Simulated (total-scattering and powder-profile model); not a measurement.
# A simulated diffractometer scan of CdI₂

CdI₂ in the trigonal space group P3̄m1, a = 4.289 Å and c = 36.373 Å (computed by DFT). The scan is simulated, not measured: kinematic lines for Cu Kα₁ radiation, an instrument's peak width, crystallites of 100 nm and a microstrain of 0.1 %, a background and counting noise; each point is the mean of three steps.

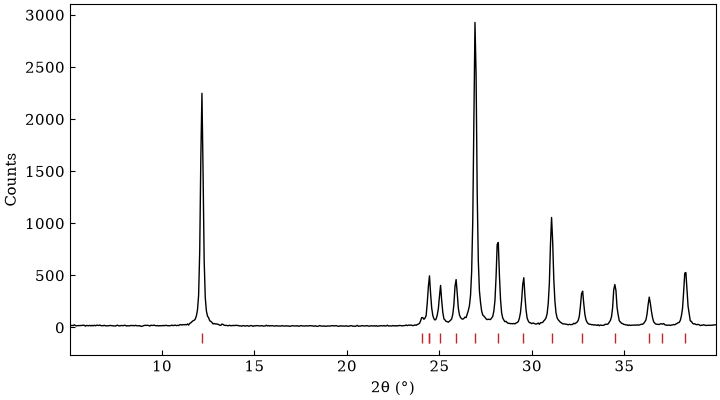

The ticks mark the lines that reach 0.4 % of the strongest. Of the 13 that reach 3 % of the strongest, 12 form maxima of their own and one merges with a neighbour. The highest peak, at 26.93°, is (015) with d = 3.308 Å.
